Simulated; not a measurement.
## Single-point calculation of CH₃LiOS

The run: single-point calculation of CH₃LiOS. Method and program: RKS B3LYP-D4/def2-TZVPP.

The geometry was changed on purpose from one at this level: PBE0-D4/def2-TZVP.

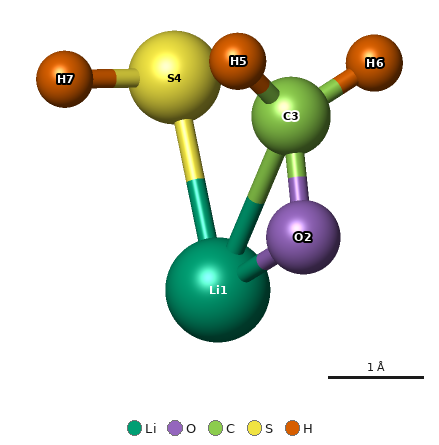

*The structure as given in the input (ball-and-stick view, seen at a tilt; atoms are numbered from 1 in the order of the input). Sticks mark near contacts.*

Bond lengths as drawn: C–H 1.10 Å, C–Li 2.31 Å, C–O 1.29 Å, H–S 1.34 Å, Li–O 1.72 Å and Li–S 2.33 Å.

Input file:
```yaml
crystal:
  periodic: [false, false, false]
  atoms:
    - {symbol: Li, position_ang: [-1.773208, -0.299296, -0.283021]}
    - {symbol: O, position_ang: [-0.940266, 0.528939, 0.979035]}
    - {symbol: C, position_ang: [0.268033, 0.192827, 0.670158]}
    - {symbol: S, position_ang: [0.313950, -0.953306, -1.094349]}
    - {symbol: H, position_ang: [0.963259, 0.983865, 0.352636]}
    - {symbol: H, position_ang: [0.776324, -0.548643, 1.305517]}
    - {symbol: H, position_ang: [0.391908, 0.095614, -1.929976]}
basis:
  gaussian: {orbitals: def2-TZVPP}
hamiltonian: {xc: {name: B3LYP}, dispersion: d4}
```

Launch command:
```bash
dft run in.yaml --threads 2 --pin off --events-out ev --progress --plain --max-ram 4352MiB
```

What the program printed:
```
Functional definition: B3LYP
  name "B3LYP"
  cite "Stephens, Devlin, Chabalowski & Frisch, J. Phys. Chem. 98, 11623 (1994) doi:10.1021/j100096a001"
  cite "Becke, Phys. Rev. A 38, 3098 (1988) doi:10.1103/PhysRevA.38.3098"
  cite "Lee, Yang & Parr, Phys. Rev. B 37, 785 (1988) doi:10.1103/PhysRevB.37.785"
  cite "Vosko, Wilk & Nusair, Can. J. Phys. 58, 1200 (1980) doi:10.1139/p80-159"
  parameter a0 = 0.2
  parameter ax = 0.72
  parameter ac = 0.81
  exchange = (1 - a0 - ax)*slater_x + ax*b88_x + a0*exact_x
  correlation = (1 - ac)*vwn_rpa_c + ac*lyp_c
949 factors; their error is unknown
mean field evaluation 1: about -14167.6230 eV, gradient 6.6e1 eV
mean field evaluation 2: about -14068.6998 eV, gradient 1.8e2 eV
mean field evaluation 4: about -14175.9682 eV, gradient 1.7e1 eV
mean field evaluation 8: about -14176.5580 eV, gradient 1.0e-1 eV
mean field evaluation 16: about -14176.5626 eV, gradient 4.2e-4 eV
mean field -14176.56258709 eV, -520.9790658564 hartree, gradient 3.2e-5 eV, S^2 0.000000; 0 other end points of the search recorded, 0 dependent functions left out
reference -14176.56284320 eV, -520.9790752682 hartree; 18, 18 occupied and 147, 147 virtual orbitals, 949 factors
Total energy: -14176.76162427 eV, -520.9863803376 hartree
```

Results in brief:

| quantity | value |
| --- | --- |
| outcome | converged |
| total energy | −14176.7616 eV |
| mean-field energy | −14176.5628 eV |
| dispersion energy | −0.1988 eV |
| SCF solution under orbital rotations | stable |
| hardware | 2 threads of Arm Neoverse V1, 23 GiB of memory available, shared host |
| wall time | 2.8 s (CPU time 5.3 s) |
| peak memory | 0.31 GiB |
